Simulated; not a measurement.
## AlAs (F-43m): from the cell to its phonons

Aim: the vibrations of AlAs (F-43m), their spectra, and whether the structure is stable.

Calculated with an electronic-structure code; DFT LDA, scalar-relativistic, plane waves, PAW; PAW set soft_1.

### 1. Starting point

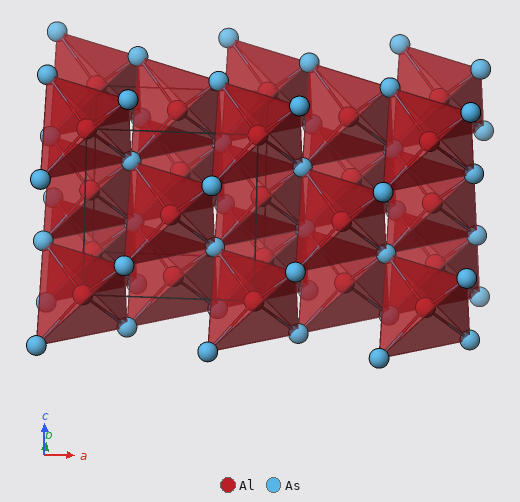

Start, viewed slightly off an axis; aluminium red, arsenic blue. 2×1×1 cells are drawn. This picture shows the conventional cell, with its axes. Some periodic images of atoms are drawn too.

### 2. Bringing the structure to rest

The cell and atoms are relaxed, since residual forces and stress would shift the frequencies.

input.yaml reads:

```yaml
crystal:
  lattice:
    - [0.0, 2.8304, 2.8304]
    - [2.8304, 0.0, 2.8304]
    - [2.8304, 2.8304, 0.0]
  atoms:
    - { symbol: Al, position: [0.0, 0.0, 0.0] }
    - { symbol: As, position: [0.25, 0.25, 0.25] }
kpoints:
  mp_grid: { grid: [8, 8, 8] }
hamiltonian:
  xc: lda
  pseudopotentials: { kind: paw, paw: { folder: soft_1 }, xc_functional: pbe }
scf:
  occupations: { method: gaussian, width: 0.02 }
output:
  forces: true
  stress: true
  eigenvalues: true
  write_density: true
  write_potential: true
  elf: true
  volumetric_format: npy
relax:
  adjacent_minimum: "off"
  f_tol: 0.005
  max_steps: 80
  cell: { stress_tol: 0.05 }
```

Launch:

```console
$ dft run input.yaml --threads 4 --pin off --max-ram 10240MiB --backend cpu --events-out ev --progress --plain --runs-dir out
```

Numbers of over 12 decimals in the logs are rounded to 6 here.

Log:

```text
Engine: dft, aarch64-unknown-linux-gnu
Pseudopotentials: kind: paw
Pseudopotential: Al, paw, valence charge 3, recommended cutoff 420 eV (normal), soft_1/Al.paw
Pseudopotential: As, paw, valence charge 15, recommended cutoff 420 eV (normal), soft_1/As.paw
Functional definition: SPW92
  exchange = slater_x
  correlation = pw_c
Crystal: 2 atoms, lattice volume = 45.350 Å³
Basis set: ecut = 420 eV, 893 PW (Γ)
Bands: 13, of which v1, the nominal top of the filled ones, is band 9 counted from 1 (8 counted from 0)
Symmetry: 24 space group operations
Space group: F-43m (ITA 216), of the structure as read, at distance tolerance 3.6e-5 Å
k-points: 29 of 512 (time reversal used)
Non-local potential: Al, projectors of the file, l = 0: 2, l = 1: 2, l = 2: 1
Non-local potential: As, projectors of the file, l = 0: 2, l = 1: 2, l = 2: 3, l = 3: 1
PAW form: soft (Blöchl's): semilocal exchange-correlation on the pseudo side does not see the compensation charge
PAW frozen core: Al, regenerated for the run's functional, and the local potential with it (the file was generated under x = pbe(κ = 0.804, μ = 0.219515), c = pbe(β = 0.066725))
PAW frozen core: As, regenerated for the run's functional, and the local potential with it (the file was generated under x = pbe(κ = 0.804, μ = 0.219515), c = pbe(β = 0.066725))
PAW one-centre angular grid: Al, 110 points (default); XC on 64 Gauss nodes
PAW one-centre angular grid: As, 590 points (default); XC on 64 Gauss nodes
Initial density: superposition of atomic densities (chi_scale 0.1, normalization cell, long waves kept (reshape's long-wave potential 0.00 eV rms))
Initial wavefunctions: pseudopotential atomic-orbital guess
Functional: x = slater, c = lda
SCF iter   1: F=—  HF=-5287.747976 eV  |F-HF|=—  |Δ(HF+E_count)|=         —  Δρ=3.72e-2  dr2=7.57e-1  ethr=3.10e-3  ⟨swp⟩=5.8  Hψ=2314  notcnv=0
preconditioner: auto → none  [insulator: Δε(μ)=1.907 eV  Ē_g=10.126 eV  σ=0.020 eV  W_gap=1.00  n_scr=14 (ndim 8)  ℏωp=15.6 eV  f_vac=0.000  D(μ)=0.00/eV (n_scr^D=0)  ε∞_Penn≈3.4]
SCF iter   2: F=—  HF=-5287.519528 eV  |F-HF|=—  |Δ(HF+E_count)|=   2.28e-1  Δρ=1.57e-2  dr2=8.33e-2  ethr=3.10e-3  ⟨swp⟩=2.1  Hψ=758  notcnv=0
SCF iter   3: F=—  HF=-5287.494728 eV  |F-HF|=—  |Δ(HF+E_count)|=   2.48e-2  Δρ=4.29e-3  dr2=8.72e-3  ethr=4.63e-4  ⟨swp⟩=2.6  Hψ=735  notcnv=0
SCF iter   4: F=—  HF=-5287.491156 eV  |F-HF|=—  |Δ(HF+E_count)|=   3.57e-3  Δρ=8.94e-4  dr2=2.05e-4  ethr=4.84e-5  ⟨swp⟩=2.1  Hψ=750  notcnv=0
SCF iter   5: F=—  HF=-5287.491113 eV  |F-HF|=—  |Δ(HF+E_count)|=   4.32e-5  Δρ=1.73e-4  dr2=5.14e-6  ethr=1.14e-6  ⟨swp⟩=2.4  Hψ=526  notcnv=0
SCF iter   6: F=—  HF=-5287.491113 eV  |F-HF|=—  |Δ(HF+E_count)|=   8.12e-8  Δρ=2.07e-5  dr2=6.89e-8  ethr=5.56e-10  ⟨swp⟩=6.5  Hψ=2242  notcnv=0
SCF iter   7: F=-5287.491113 eV  HF=-5287.491113 eV  |F-HF|=5.64e-10  |Δ(HF+E_count)|=   2.11e-8  Δρ=9.52e-7  dr2=3.05e-10  ethr=3.83e-10  ⟨swp⟩=8.2  Hψ=2577  notcnv=0
SCF 1 converged in 7 iterations: F = -5287.491113 eV  dr2 = 3.05e-10
  greatest PAW one-centre occupation: 0.999 electrons in one spin orbital (limit 2), on the As atom at site 1 (counted from 0), in its partial waves of l = 2
relax step   1: F+E_penalty+E_count = -5287.49111308 eV  Δ(F+E_penalty+E_count) = +0.000e0 eV  max|allowed force component| = 9.483e-17 eV/Å  Δτ_max = 0.0000 Å  P = -1.235 GPa  Ω = 45.350 Å³  (7 SCF iters, dr2 threshold 1.00e-7 eV, accepted)
Crystal: 2 atoms, lattice volume = 44.688 Å³
Initial density: handed on by an earlier stage of this run
Initial wavefunctions: those handed on with the density
iter 1 solved again at ethr=2.16e-6 eV; its pass at ethr=3.10e-3 eV (dr2=3.90e-4 eV) is discarded
SCF iter   1: F=—  HF=-5287.494263 eV  |F-HF|=—  |Δ(HF+E_count)|=         —  Δρ=7.22e-4  dr2=3.60e-4  ethr=2.16e-6  ⟨swp⟩=2.0  Hψ=2613  notcnv=0
preconditioner: auto → none  [insulator: Δε(μ)=1.339 eV  Ē_g=9.945 eV  σ=0.020 eV  W_gap=1.00  n_scr=14 (ndim 8)  ℏωp=15.7 eV  f_vac=0.001  D(μ)=0.00/eV (n_scr^D=0)  ε∞_Penn≈3.5]
SCF iter   2: F=—  HF=-5287.494134 eV  |F-HF|=—  |Δ(HF+E_count)|=   1.29e-4  Δρ=2.80e-4  dr2=3.77e-5  ethr=2.00e-6  ⟨swp⟩=2.2  Hψ=466  notcnv=0
SCF iter   3: F=—  HF=-5287.494120 eV  |F-HF|=—  |Δ(HF+E_count)|=   1.46e-5  Δρ=6.77e-5  dr2=3.29e-6  ethr=2.10e-7  ⟨swp⟩=2.4  Hψ=633  notcnv=0
SCF iter   4: F=-5287.494118 eV  HF=-5287.494118 eV  |F-HF|=3.55e-8  |Δ(HF+E_count)|=   1.78e-6  Δρ=2.07e-5  dr2=1.17e-7  ethr=1.11e-9  ⟨swp⟩=6.9  Hψ=2393  notcnv=0
SCF 2 converged in 4 iterations: F = -5287.494118 eV  dr2 = 1.17e-7
relax step   2: F+E_penalty+E_count = -5287.49411789 eV  Δ(F+E_penalty+E_count) = -3.005e-3 eV  max|allowed force component| = 2.631e-17 eV/Å  Δτ_max = 0.0000 Å  P = -0.166 GPa  Ω = 44.688 Å³  energy of the carried Pulay correction = +8.259e-5 eV  (4 SCF iters, dr2 threshold 2.00e-7 eV, accepted)
Crystal: 2 atoms, lattice volume = 44.587 Å³
iter 1 solved again at ethr=5.23e-8 eV; its pass at ethr=3.10e-3 eV (dr2=9.42e-6 eV) is discarded
SCF iter   1: F=—  HF=-5287.494185 eV  |F-HF|=—  |Δ(HF+E_count)|=         —  Δρ=1.16e-4  dr2=8.81e-6  ethr=5.23e-8  ⟨swp⟩=2.2  Hψ=2539  notcnv=0
preconditioner: auto → none  [insulator: Δε(μ)=1.325 eV  Ē_g=9.953 eV  σ=0.020 eV  W_gap=1.00  n_scr=14 (ndim 8)  ℏωp=15.7 eV  f_vac=0.001  D(μ)=0.00/eV (n_scr^D=0)  ε∞_Penn≈3.5]
SCF iter   2: F=—  HF=-5287.494182 eV  |F-HF|=—  |Δ(HF+E_count)|=   3.00e-6  Δρ=4.90e-5  dr2=1.06e-6  ethr=4.90e-8  ⟨swp⟩=2.4  Hψ=475  notcnv=0
SCF iter   3: F=—  HF=-5287.494182 eV  |F-HF|=—  |Δ(HF+E_count)|=   3.78e-7  Δρ=1.20e-5  dr2=1.03e-7  ethr=5.90e-9  ⟨swp⟩=2.4  Hψ=625  notcnv=0
SCF iter   4: F=-5287.494182 eV  HF=-5287.494182 eV  |F-HF|=5.57e-10  |Δ(HF+E_count)|=   5.49e-8  Δρ=3.54e-6  dr2=3.13e-9  ethr=3.82e-10  ⟨swp⟩=7.7  Hψ=2123  notcnv=0
SCF 3 converged in 4 iterations: F = -5287.494182 eV  dr2 = 3.13e-9
relax step   3: F+E_penalty+E_count = -5287.49418157 eV  Δ(F+E_penalty+E_count) = -6.368e-5 eV  max|allowed force component| = 3.880e-17 eV/Å  Δτ_max = 0.0000 Å  P = +0.005 GPa  Ω = 44.587 Å³  energy of the carried Pulay correction = +9.530e-5 eV  (4 SCF iters, dr2 threshold 6.88e-8 eV, accepted)
Initial wavefunctions: pseudopotential atomic-orbital guess (no wavefunctions were taken with the density)
iter 1 solved again at ethr=1.40e-7 eV; its pass at ethr=3.10e-3 eV (dr2=2.52e-5 eV) is discarded
SCF iter   1: F=—  HF=-5287.494093 eV  |F-HF|=—  |Δ(HF+E_count)|=         —  Δρ=1.09e-5  dr2=1.50e-8  ethr=1.40e-7  ⟨swp⟩=2.9  Hψ=3326  notcnv=0
preconditioner: auto → none  [insulator: Δε(μ)=1.324 eV  Ē_g=9.952 eV  σ=0.020 eV  W_gap=1.00  n_scr=14 (ndim 8)  ℏωp=15.7 eV  f_vac=0.001  D(μ)=0.00/eV (n_scr^D=0)  ε∞_Penn≈3.5]
SCF iter   2: F=—  HF=-5287.494093 eV  |F-HF|=—  |Δ(HF+E_count)|=   4.29e-7  Δρ=5.81e-6  dr2=5.18e-9  ethr=8.31e-11  ⟨swp⟩=2.2  Hψ=646  notcnv=0
SCF iter   3: F=—  HF=-5287.494093 eV  |F-HF|=—  |Δ(HF+E_count)|=   1.41e-9  Δρ=1.51e-6  dr2=6.25e-10  ethr=2.88e-11  ⟨swp⟩=2.0  Hψ=496  notcnv=0
SCF iter   4: F=-5287.494093 eV  HF=-5287.494093 eV  |F-HF|=1.82e-11  |Δ(HF+E_count)|=  1.24e-10  Δρ=4.11e-7  dr2=1.62e-11  ethr=1.00e-12  ⟨swp⟩=4.3  Hψ=1780  notcnv=0
SCF 4 converged in 4 iterations: F = -5287.494093 eV  dr2 = 1.62e-11
relax step   4: F+E_penalty+E_count = -5287.49409272 eV  Δ(F+E_penalty+E_count) = +8.886e-5 eV  max|allowed force component| = 3.399e-17 eV/Å  Δτ_max = 0.0000 Å  P = +0.002 GPa  Ω = 44.587 Å³  stress off target by 1.91e-3 GPa  SCF on the basis re-selected at this cell (its energy is not comparable with the rows above)  (4 SCF iters)
basis re-selected at this cell: Δ(F+E_penalty+E_count) = +8.886e-5 eV, ΔP = -0.003 GPa vs the last step (what re-selecting the basis moved, of the pressure what is left beyond the Pulay correction that the steps carried, after the strain that the cell walked since its last selection, with what the two solves' SCF thresholds leave and, on support functions, any second-order correction that the steps lacked; it is no m [...]
SCF converged after 4 iterations
Free energy (F): -5287.494093 eV
Harris-Foulkes:  -5287.494093 eV  (|F-HF|=1.82e-11)
Internal energy: -5287.494093 eV  (E = F + TS)
E sigma→0 (E₀):  -5287.494093 eV
Fermi energy:    6.707099 eV
--- Per-component energies (eV) ---
  E_band       = -274.265827
  E_kinetic    = 121.813559
  E_local      = -2373.729178  (includes V_loc(G=0)·N_el)
  E_nonlocal   = -378.880895
  E_hartree    = 1291.380287
  E_xc         = -107.992281
  E_vxc        = -103.983247  (∫ρ·V_xc dr)
  E_paw        = -2377.620209  (= ΣΔE_a)
  E_vpaw       = -122.246686  (= ΣTr[D̂ρ^β])
  E_aug_tail   = -0.000017  (compensation charges beyond the density's cutoff)
  E_ewald      = -1464.596305
  E_core_change = 2.130946  (= ΣΔE_core)
  E_smearing   = -0.000000  (= −TS)
  E_closure    = -0.000000  (closes the sum)
  Σ components = -5287.494093   (vs F -5287.494093, Δ=0.00e0)
--- Forces (eV/Å), atoms counted from 1 ---
  atom   1  Al     0.00000000    -0.00000000    -0.00000000
  atom   2  As    -0.00000000    -0.00000000    -0.00000000
  max |Σ_I F_I| component: 7.08e-17 eV/Å
--- Stress (GPa, compression-positive) ---
        0.001914       0.000000       0.000000
        0.000000       0.001914       0.000000
        0.000000       0.000000       0.001914
  P = ⅓ Tr σ = 0.0019 GPa (0.019 kbar)
--- Band table (eV; the first three rows and the last of 29) ---
  k-point 0: bands = [... 5 lower, -5.9580, 6.0452, 6.0452, 6.0452, 8.0291, 10.3419, 10.3419, 10.3419]
  k-point 1: bands = [... 5 lower, -5.8029, 4.5865, 5.8826, 5.8826, 8.7979, 10.6260, 10.6260, 10.7304]
  k-point 2: bands = [... 5 lower, -5.3724, 2.6026, 5.5623, 5.5623, 8.6131, 10.9623, 10.9623, 12.4703]
  k-point 28: bands = [... 5 lower, -3.9273, 0.9120, 2.7924, 3.1611, 10.3065, 11.7059, 11.7313, 12.0531]
--- Relaxed structure (3 steps of the walk, 3 accepted, 1 SCFs on fresh bases) ---
  F+E_penalty+E_count = -5287.49409272 eV   max|allowed force component| = 3.399e-17 eV/Å   (the final SCF, on the basis selected at the relaxed cell)
  cell:  # Å, volume = 44.5866 Å³
    - [0, 2.814437, 2.814437]
    - [2.814437, 0, 2.814437]
    - [2.814437, 2.814437, 0]
  atoms:
    - { symbol: Al, position: [0, 0, 0] }
    - { symbol: As, position: [0.250000, 0.250000, 0.250000] }
```

Wall time 2 s (4 threads of Arm Neoverse V2, shared host); peak memory 0.33 GiB.

Relaxation path:

| step | energy less that of the first step (eV) | largest force component (eV/Å) | pressure (GPa) | volume (Å³) |
| --- | --- | --- | --- | --- |
| 1 | 0.0000 | 0.0000 | -1.23 | 45.35 |
| 2 | -0.0030 | 0.0000 | -0.17 | 44.69 |
| 3 | -0.0031 | 0.0000 | 0.00 | 44.59 |
| 4* | -0.0030 | 0.0000 | 0.00 | 44.59 |

Relaxation steps marked * repeat the geometry before them on a plane-wave basis chosen anew for their cell, so energy and pressure can jump there.

Forces are held to the 24 operations that the run works with; a distortion that breaks them can't arise in this run.

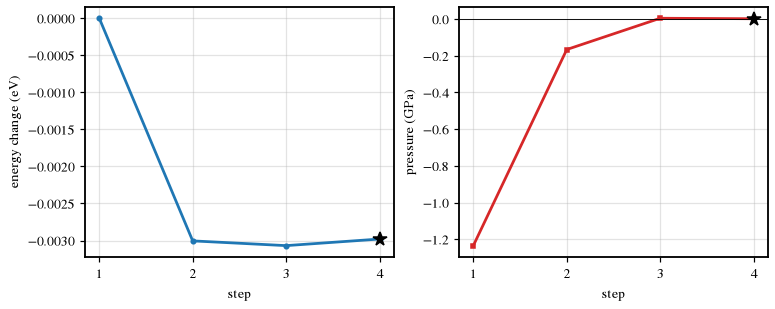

Energy and pressure along the relaxation. Stars mark steps on a basis chosen anew.

| conventional cell, symmetrised | before | after | change |
| --- | --- | --- | --- |
| a (Å) | 5.661 | 5.629 | -0.6 % |
| b (Å) | 5.661 | 5.629 | -0.6 % |
| c (Å) | 5.661 | 5.629 | -0.6 % |
| volume (Å³/atom) | 22.67 | 22.29 | -1.7 % |

The relaxed structure:

```xyz
2
Lattice="0.0000 2.8144 2.8144 2.8144 0.0000 2.8144 2.8144 2.8144 0.0000" Properties=species:S:1:pos:R:3 pbc="T T T"
Al    0.0000    0.0000    0.0000
As    1.4072    1.4072    1.4072
```

Numbers from this step:

- pressure: 0.001914 GPa
- gap on the k-mesh: 1.324 eV
- volume per atom: 22.29 Å³
- direct gap on mesh: 1.984 eV

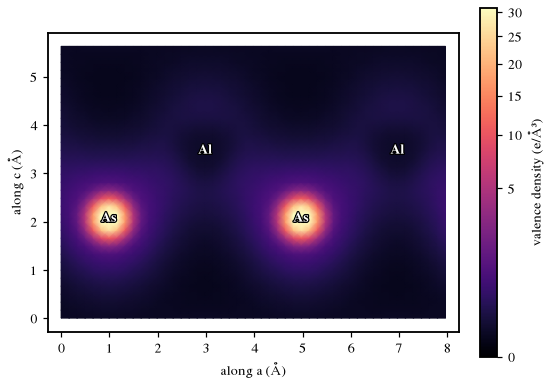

Valence density in the ac plane of a cell with a along [110], b along [-110] and c along [001] of the cube at fractional y = 0.000, with atoms of Al and As within 0.2 Å of it. It is the smooth field of the valence electrons, not physical close to the nuclei. The map starts off the cell's origin, so that atoms lie inside it. The colour scale is stretched toward low values.

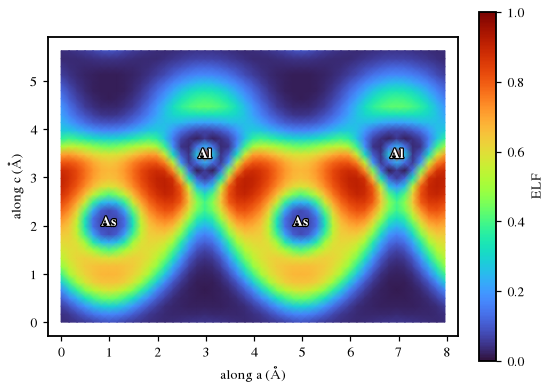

ELF in the ac plane of a cell with a along [110], b along [-110] and c along [001] of the cube at fractional y = 0.000, with atoms of Al and As within 0.2 Å of it. It is the smooth field of the valence electrons, not physical close to the nuclei. The map starts off the cell's origin, so that atoms lie inside it.

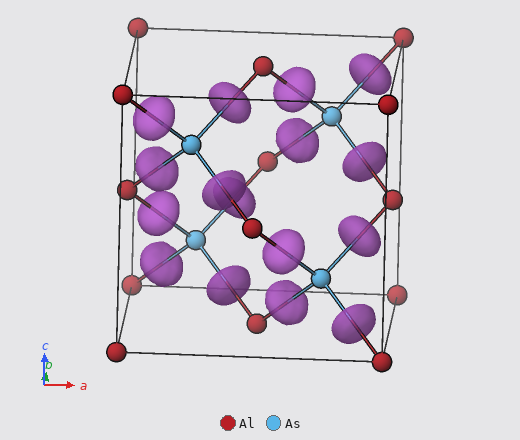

Surface of ELF = 0.83. Bonds to atoms that aren't drawn are left out.

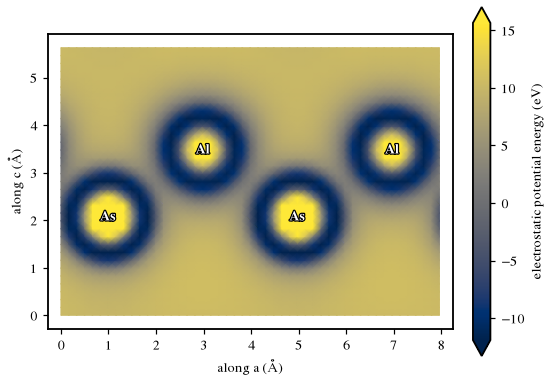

Electrostatic potential energy in the ac plane of a cell with a along [110], b along [-110] and c along [001] of the cube at fractional y = 0.000, with atoms of Al and As within 0.2 Å of it. With pseudopotentials it is smooth inside the atoms' cores, unlike the true potential. The map starts off the cell's origin, so that atoms lie inside it.

In this step the volume went from 22.67 to 22.29 Å³/atom.

### 3. Tight relaxation, k-mesh 8×8×8

Phonons need a cell at rest on their own settings, so the relaxation is repeated with tight tolerances on forces and stress on the k mesh and occupations of the first response run.

input.yaml, the sections that differ from step 2:

```yaml
crystal:
  lattice:
    - [0.0, 2.8144366931, 2.8144366931]
    - [2.8144366931, 0.0, 2.8144366931]
    - [2.8144366931, 2.8144366931, 0.0]
  atoms:
    - { symbol: Al, position: [0.0, 0.0, 0.0] }
    - { symbol: As, position: [0.25, 0.25, 0.25] }
scf:
  occupations: { method: fixed }
output:
  forces: true
  stress: true
  eigenvalues: true
relax:
  adjacent_minimum: "off"
  f_tol: 0.001
  max_steps: 60
  cell: { stress_tol: 0.01 }
# kpoints, hamiltonian: as in step 2
```

Log:

```text
[...]
Crystal: 2 atoms, lattice volume = 44.587 Å³
Basis set: ecut = 420 eV, 893 PW (Γ)
Bands: 13, of which v1, the nominal top of the filled ones, is band 9 counted from 1 (8 counted from 0)
Symmetry: 24 space group operations
[...]
k-points: 29 of 512 (time reversal used)
[...]
k-point 28: bands = [... 5 lower, -3.9273, 0.9120, 2.7924, 3.1611, 10.3065, 11.7059, 11.7313, 12.0531]
--- Relaxed structure (1 steps of the walk, 1 accepted, 1 SCFs on fresh bases) ---
[...]
cell:  # Å, volume = 44.5866 Å³
    - [0.0, 2.8144366931, 2.8144366931]
    - [2.8144366931, 0.0, 2.8144366931]
    - [2.8144366931, 2.8144366931, 0.0]
  atoms:
    - { symbol: Al, position: [0.0, 0.0, 0.0] }
    - { symbol: As, position: [0.250000, 0.250000, 0.250000] }
[key lines of the parts left out:]
SCF converged after 5 iterations
Free energy (F): -5287.494093 eV
Fermi energy:    6.045210 eV
P = ⅓ Tr σ = 0.0019 GPa (0.019 kbar)
```

Elapsed: 1.1 s, on 4 threads; peak memory 0.32 GiB; 3.5 s of CPU time.

Little changed from the start: no atom moved by 0.005 Å and no cell edge by 0.1 %.

This step gave:

```yaml
pressure: 0.001917 GPa
```

The forces vanish by symmetry and the pressure is 0.002 GPa, within the tolerances set. The cell now holds 22.29 Å³/atom.

### 4. A first phonon run

The phonons are first tried on the mesh that the gap suggested.

input.yaml, as its differences from that of step 3:

```diff
@@ -16,9 +16,7 @@
 output:
-  forces: true
-  stress: true
   eigenvalues: true
-relax:
-  adjacent_minimum: "off"
-  f_tol: 0.001
-  max_steps: 60
-  cell: { stress_tol: 0.01 }
+phonons:
+  method: dfpt
+  dielectric: true
+  rigid_motions: translations
+  raman: true
```

Log:

```text
[...]
Crystal: 2 atoms, lattice volume = 44.587 Å³
Basis set: ecut = 420 eV, 893 PW (Γ), exchange–correlation on 54×54×54 points (8 copies of the dense FFT grid, shifted against one another)
Bands: 13, of which v1, the nominal top of the filled ones, is band 9 counted from 1 (8 counted from 0)
Symmetry: 24 space group operations
k-points: 95 of 512 (irreducible under 4 space group operations, time reversal used)
[...]
ω (cm⁻¹)  modes    IR ((D/Å)²/amu)  static Raman (Å⁴/amu)  depolarisation
        358.40      2            10.7334               139.7150           0.750
        394.53      1             5.3667               174.7996           0.750
  optical modes at Γ + LO–TO along q̂ = [0.0000, 0.0000, 1.0000]:
      ω (cm⁻¹)  modes    IR ((D/Å)²/amu)  static Raman (Å⁴/amu)  depolarisation
        358.40      2            10.7334               139.7150           0.750
        394.53      1             5.3667               174.7996           0.750
[key lines of the parts left out:]
SCF converged after 8 iterations
Free energy (F): -5287.494093 eV
Fermi energy:    6.045209 eV
```

Run time: 55 s. Hardware: 4 threads; peak memory 0.85 GiB; 3.6 min of CPU time.

Numbers from this step:

* sum-rule residual before enforcement: 5.05e-5 eV/Å²
* miss of the charge sum rule: 7.55e-5 e
* estimated error of the dielectric tensor: 0.02603
* estimated error of the Born charges: 0.01551 e
* point group: -43m
* highest optical mode at the zone centre (no LO-TO term): 358.4 cm⁻¹
* lowest optical zone-centre mode: 358.4 cm⁻¹
* mean high-frequency dielectric constant: 9.438
* largest Born charge (third of the trace): 2.148 e
* mean static dielectric constant: 11.44
* top of the zone-centre spectrum with the field: 394.5 cm⁻¹

The highest optical mode at Γ without the field comes at 358.4 cm⁻¹, but the log warns of the mesh: “the force constants stand on the 8×8×8 k-mesh, whose period is 11.22 times the interband length at k = (0.0000, 0.0000, 0.0000), direct gap 1.984 eV, under 14: take them and everything formed from them as unconverged”.

### 5. Tight relaxation, k-mesh 12×12×12

The k mesh is raised to 12×12×12 since a zone-centre run on the first mesh warned that it was too coarse for the force constants, and the cell is relaxed again on it.

input.yaml, the sections that differ from step 4:

```yaml
kpoints:
  mp_grid: { grid: [12, 12, 12] }
output:
  forces: true
  stress: true
  eigenvalues: true
relax:
  adjacent_minimum: "off"
  f_tol: 0.001
  max_steps: 60
  cell: { stress_tol: 0.01 }
# crystal, hamiltonian, scf: as in step 4
# phonons: removed
```

Log:

```text
[...]
Crystal: 2 atoms, lattice volume = 44.587 Å³
Basis set: ecut = 420 eV, 893 PW (Γ)
Bands: 13, of which v1, the nominal top of the filled ones, is band 9 counted from 1 (8 counted from 0)
Symmetry: 24 space group operations
[...]
k-points: 72 of 1728 (time reversal used)
[...]
k-point 71: bands = [... 5 lower, -3.9289, 0.9115, 2.7916, 3.1605, 10.3060, 11.7052, 11.7311, 12.0528]
--- Relaxed structure (1 steps of the walk, 1 accepted, 1 SCFs on fresh bases) ---
[...]
cell:  # Å, volume = 44.5866 Å³
    - [0.0, 2.8144366931, 2.8144366931]
    - [2.8144366931, 0.0, 2.8144366931]
    - [2.8144366931, 2.8144366931, 0.0]
  atoms:
    - { symbol: Al, position: [0.0, 0.0, 0.0] }
    - { symbol: As, position: [0.250000, 0.250000, 0.250000] }
[key lines of the parts left out:]
SCF converged after 5 iterations
Free energy (F): -5287.495888 eV
Fermi energy:    6.043989 eV
P = ⅓ Tr σ = 0.0041 GPa (0.041 kbar)
```

Wall time 2.2 s (4 threads); peak memory 0.38 GiB.

Little changed from the start: no atom moved by 0.005 Å and no cell edge by 0.1 %.

This step gave:

| Item | Value |
| --- | --- |
| pressure | 0.004055 GPa |
| gap on the k-mesh | 1.325 eV |

The forces vanish by symmetry and the pressure is 0.004 GPa, within the tolerances set. The cell now holds 22.29 Å³/atom.

(Continued in part 2 of 3.)

[Logs are printed without paths, hosts, clocks, repeated set-up lines and the standing remarks that a program may print on its own settings, such as how far it seeks lower states.]

[Hosts, paths, dates, database ids (printed as entryN), source tags and the programs' standing remarks are cut or masked in the printed files.]
